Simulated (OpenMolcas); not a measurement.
# Multiconfigurational calculation for Os⁵⁺

- system: Os⁵⁺.
- method: state-averaged SS-CASPT2, IPEA shift 0.75, imaginary shift 0.25 hartree, active space 3 electrons in the shells 5d 6d, basis ANO-RCC-VQZP, DKH2 scalar Hamiltonian, spin-orbit coupling by RASSI with atomic mean-field integrals (OpenMolcas)

**The input**
```
&GATEWAY
Coord
1

Os 0.0 0.0 0.0
Basis=ANO-RCC-VQZP
Group=XYZ
NoMove
AngMom=0.0 0.0 0.0
AMFI
&SEWARD
&RASSCF
FileOrb=start.orb
Symmetry=1
Spin=4
nActEl=3 0 0
Inactive=15 19
Ras2=5 0
CIRoot=10 10 1
SDav=10
CIMx=300
Iter=120 100
PrWF=0.3
OrbListing=Nothing
MaxOrb=0
Atom
>>> COPY $Project.JobIph JOBPRE
&RASSCF
FileOrb=start.orb
Symmetry=1
Spin=4
nActEl=3 0 0
Inactive=15 19
Ras2=10 0
CIRoot=10 10 1
SDav=120
CIMx=300
Iter=120 100
PrWF=0.3
OrbListing=Nothing
MaxOrb=0
Atom
>>> COPY $Project.JobIph JOB001
&RASSCF
FileOrb=start.orb
Symmetry=1
Spin=2
nActEl=3 0 0
Inactive=15 19
Ras2=10 0
CIRoot=52 52 1
SDav=330
CIMx=300
Iter=120 100
PrWF=0.3
OrbListing=Nothing
MaxOrb=0
Atom
CIOnly
>>> COPY $Project.JobIph JOB002
&RASSI
NrOfJobIphs=2 10 35
1 2 3 4 5 6 7 8 9 10
1 2 3 4 5 6 7 8 9 10 11 12 13 14 15 16 17 18 19 20 21 22 23 24 25 26 27
28 29 30 31 32 33 34 35
IphNames
JOB001
JOB002
EJob
SpinOrbit
DIPRint=1.0
SOCoupling=1000.0
Subsets=2
MEES
Property=10
'ANGMOM' 1 'ANGMOM' 2 'ANGMOM' 3 'MLTPL  1' 1 'MLTPL  1' 2 'MLTPL  1' 3
'AMFI' 1 'AMFI' 2 'AMFI' 3 'MLTPL  2' 6
SOProperty=3
'ANGMOM' 1 'ANGMOM' 2 'ANGMOM' 3
>>> COPY JOB001 $Project.JobIph
&CASPT2
Multistate=10 1 2 3 4 5 6 7 8 9 10
NoMult
Frozen=15 19
IPEA=0.75
Imaginary=0.25
MaxIter=60
WThr=0.0 0.3 0.05
PrWF=0.5
NoMix
>>> COPY JOB002 $Project.JobIph
&CASPT2
Multistate=35 1 2 3 4 5 6 7 8 9 10 11 12 13 14 15 16 17 18 19 20 21 22
23 24 25 26 27 28 29 30 31 32 33 34 35
NoMult
Frozen=15 19
IPEA=0.75
Imaginary=0.25
MaxIter=60
WThr=0.0 0.3 0.05
PrWF=0.5
NoMix
```

The file start.orb holds starting orbitals from an earlier step. A driver script formed the levels outside the program, from RASSI's spin-orbit matrix and the CASPT2 energies (for multi-state variants, the effective Hamiltonian), averaged over the components of each term or state. The log and the time are those of the CASPT2 step.

Run as:
```bash
OMP_NUM_THREADS=1 MOLCAS_MEM=2252 MOLCAS_PROJECT=a pymolcas a.inp > a.log  # once for each step of the input, in one work folder
```

**Output (extracts)**
```
--- CASPT2 ---
Orbital specifications:
      -----------------------

      Symmetry species                           1   2
                                                ag  au
      Frozen orbitals                           15  19
      Inactive orbitals                          0   0
      Active orbitals                           10   0
      Secondary orbitals                        41  55
      Deleted orbitals                           0   0
      Number of basis functions                 66  74
Type of calculation                        SS-CASPT2
      Fock operator                              state-specific
      IPEA shift                                 0.75
      Real shift                                 0.00
      Imaginary shift                            0.25
      The input orbitals will be transformed to quasi-canonical
Reference energy:      -17232.2787516486
      E2 (Non-variational):      -0.0129907220
      Shift correction:          -0.0000410925
      E2 (Variational):          -0.0130318144
      Total energy:          -17232.2917834630
      Residual norm:              0.0000001066
      Reference weight:           0.99732
      Contributions to the CASPT2 correlation energy
      Active & Virtual Only:         -0.0129907220
      One Inactive Excited:           0.0000000000
      Two Inactive Excited:           0.0000000000
Reference energy:      -17232.2787516486
      E2 (Non-variational):      -0.0132041977
      Shift correction:          -0.0000441771
      E2 (Variational):          -0.0132483748
      Total energy:          -17232.2920000233
      Residual norm:              0.0000001290
      Reference weight:           0.99721
      Contributions to the CASPT2 correlation energy
      Active & Virtual Only:         -0.0132041977
      One Inactive Excited:           0.0000000000
      Two Inactive Excited:           0.0000000000
::    CASPT2 Root  1     Total energy: -17232.29178346
::    CASPT2 Root  2     Total energy: -17232.29200002
::    CASPT2 Root  3     Total energy: -17232.29174113
::    CASPT2 Root  4     Total energy: -17232.29195278
::    CASPT2 Root  5     Total energy: -17232.29183293
::    CASPT2 Root  6     Total energy: -17232.29190915
::    CASPT2 Root  7     Total energy: -17232.29187194
::    CASPT2 Root  8     Total energy: -17232.23676121
::    CASPT2 Root  9     Total energy: -17232.23676974
::    CASPT2 Root 10     Total energy: -17232.23676544
--- CASPT2 ---
Orbital specifications:
      -----------------------

      Symmetry species                           1   2
                                                ag  au
      Frozen orbitals                           15  19
      Inactive orbitals                          0   0
      Active orbitals                           10   0
      Secondary orbitals                        41  55
      Deleted orbitals                           0   0
      Number of basis functions                 66  74
Type of calculation                        SS-CASPT2
      Fock operator                              state-specific
      IPEA shift                                 0.75
      Real shift                                 0.00
      Imaginary shift                            0.25
      The input orbitals will be transformed to quasi-canonical
Reference energy:      -17232.2107885341
      E2 (Non-variational):      -0.0212069877
      Shift correction:          -0.0001932713
      E2 (Variational):          -0.0214002590
      Total energy:          -17232.2321887931
      Residual norm:              0.0000008536
      Reference weight:           0.99427
      Contributions to the CASPT2 correlation energy
      Active & Virtual Only:         -0.0212069877
      One Inactive Excited:           0.0000000000
      Two Inactive Excited:           0.0000000000
Reference energy:      -17232.2107885341
      E2 (Non-variational):      -0.0212369621
      Shift correction:          -0.0001992180
      E2 (Variational):          -0.0214361801
      Total energy:          -17232.2322247142
      Residual norm:              0.0000008867
      Reference weight:           0.99422
      Contributions to the CASPT2 correlation energy
      Active & Virtual Only:         -0.0212369621
      One Inactive Excited:           0.0000000000
      Two Inactive Excited:           0.0000000000
::    CASPT2 Root  1     Total energy: -17232.23218879
::    CASPT2 Root  2     Total energy: -17232.23222471
::    CASPT2 Root  3     Total energy: -17232.23224734
::    CASPT2 Root  4     Total energy: -17232.23225147
::    CASPT2 Root  5     Total energy: -17232.23231952
::    CASPT2 Root  6     Total energy: -17232.23219558
::    CASPT2 Root  7     Total energy: -17232.23219250
::    CASPT2 Root  8     Total energy: -17232.23230761
::    CASPT2 Root  9     Total energy: -17232.23221958
::    CASPT2 Root 10     Total energy: -17232.20995302
::    CASPT2 Root 11     Total energy: -17232.20999603
::    CASPT2 Root 12     Total energy: -17232.21000193
::    CASPT2 Root 13     Total energy: -17232.21004024
::    CASPT2 Root 14     Total energy: -17232.21013664
::    CASPT2 Root 15     Total energy: -17232.20989218
::    CASPT2 Root 16     Total energy: -17232.21005059
::    CASPT2 Root 17     Total energy: -17232.21013682
::    CASPT2 Root 18     Total energy: -17232.21001246
::    CASPT2 Root 19     Total energy: -17232.20973760
::    CASPT2 Root 20     Total energy: -17232.20985412
::    CASPT2 Root 21     Total energy: -17232.22589250
::    CASPT2 Root 22     Total energy: -17232.22581240
::    CASPT2 Root 23     Total energy: -17232.22581757
::    CASPT2 Root 24     Total energy: -17232.21065969
::    CASPT2 Root 25     Total energy: -17232.21057342
::    CASPT2 Root 26     Total energy: -17232.21065884
::    CASPT2 Root 27     Total energy: -17232.21060338
::    CASPT2 Root 28     Total energy: -17232.21061676
::    CASPT2 Root 29     Total energy: -17232.15897482
::    CASPT2 Root 30     Total energy: -17232.15891364
```

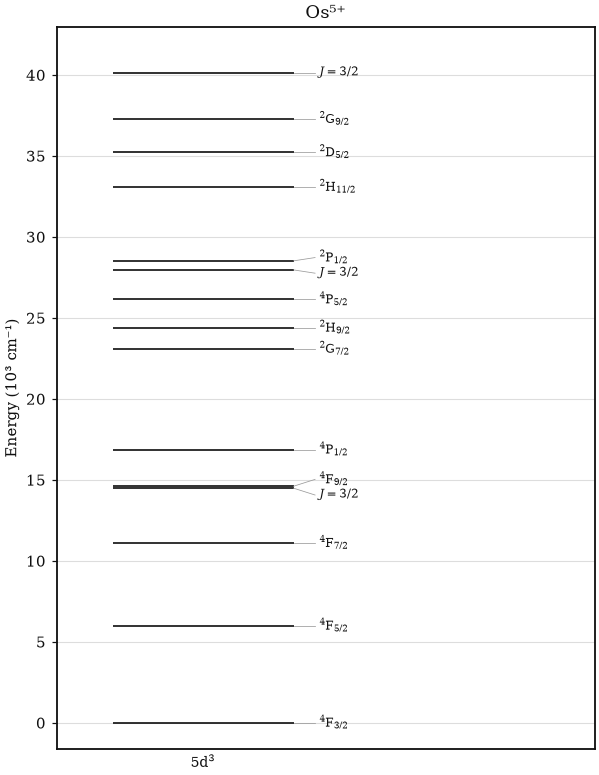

**Figure 1.** Level diagram of Os VI (Os⁵⁺). The lowest level is 5d³ ⁴F₃/₂. The first excited level, 5d³ ⁴F₅/₂, lies at 5,990 cm⁻¹. The ground term spreads over 14,600 cm⁻¹ in the order J = 3/2, 5/2, 7/2, 9/2, a normal multiplet. All levels drawn have even parity, so no electric dipole line joins them. The leading LS term holds 71 % of a level on average, 84 % of the ground level. The ground level has g = 0.479. Spin-orbit coupling puts the ground level 12,800 cm⁻¹ below the lowest spin-free term.

```csv
Configuration,Level,E (cm⁻¹),LS purity (%)
5d³,⁴F₃/₂,0,84
5d³,⁴F₅/₂,"5,989",95
5d³,⁴F₇/₂,"11,100",86
5d³,"J = 3/2 (even, mixed)","14,480",44
5d³,⁴F₉/₂,"14,600",61
5d³,⁴P₁/₂,"16,870",64
5d³,²G₇/₂,"23,080",84
5d³,²H₉/₂,"24,390",56
5d³,⁴P₅/₂,"26,140",88
5d³,"J = 3/2 (even, mixed)","27,960",44
5d³,²P₁/₂,"28,520",64
5d³,²H₁₁/₂,"33,080",100
5d³,²D₅/₂,"35,220",80
5d³,²G₉/₂,"37,270",56
5d³,"J = 3/2 (even, mixed)","40,130",54
```

**Key numbers**

| quantity | value |
| --- | --- |
| outcome | converged |
| lowest level | 5d³ ⁴F₃/₂ |
| first excited level | 5d³ ⁴F₅/₂, 5,989 cm⁻¹ (measured: 6,397) |
| energy of the lowest spin-free term | −17232.29187 hartree |
| energy of the lowest spin-orbit level | −17232.35023 hartree |
| CASPT2 correlation energy | −0.0131 hartree |
| largest spread among components of a term | 87.6 cm⁻¹ |
| lowest reference weight | 0.984 |
| hardware | 1 CPU thread, shared host |
| wall time | 67 s |

**Notes**

The components of ²H, which symmetry makes degenerate, are split by 88 cm⁻¹ in CASPT2, and those of 1 more by over 50 cm⁻¹. This is an artefact; the levels of such states rest on averages and are uncertain by about as much. Caveats: extra active shells serve correlation only, their own levels not computed; only configurations of the active space are included; spin-free states above about 52,000 cm⁻¹ are left out of the spin-orbit step.
